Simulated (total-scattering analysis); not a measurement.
# Liquid Pt: a peak for each shell of neighbours

600 atoms of liquid Pt at 2200 K were simulated by classical molecular dynamics, EAM universal-3 functions (Foiles, Baskes and Daw, Phys. Rev. B 33, 7983 (1986)). The density is 19.43 g/cm³. All curves are averages over 8.0 ps. How it was made: 600 atoms placed at random at 19.1 g/cm³, melted at 2760 K for 8 ps, cooled at 100 K/ps.

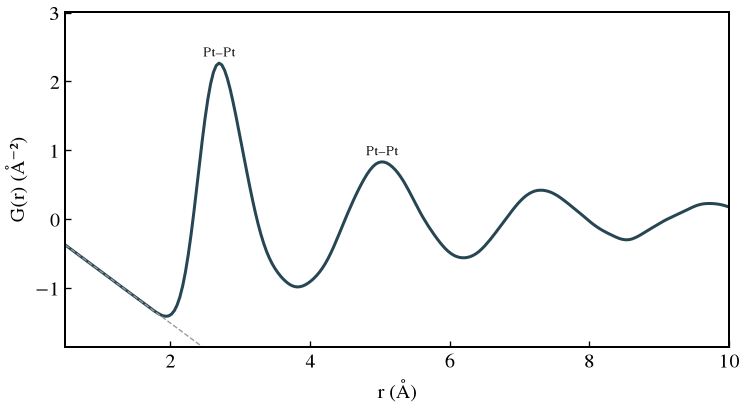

The first peak marks the nearest neighbours, whose g(r) is highest at 2.71 Å; up to the first minimum of g(r), at 3.78 Å, there are 13.0 of them. g(r) is still 0.6 there, so the count depends on where the shell is taken to end. Further peaks are lower, because the order fades with distance. The dashed line is −4πρ₀r, with 0.0600 atoms per Å³; G(r) runs along it at small r, where there are no pairs. The curve includes the broadening of a measurement up to Q = 18 Å⁻¹ with a Lorch window.

Cost of the run (LAMMPS, dynamics of 14381 steps in all, Pt, 600 atoms): 9.3 s of wall time on 1 thread of Arm Neoverse V1, shared host.
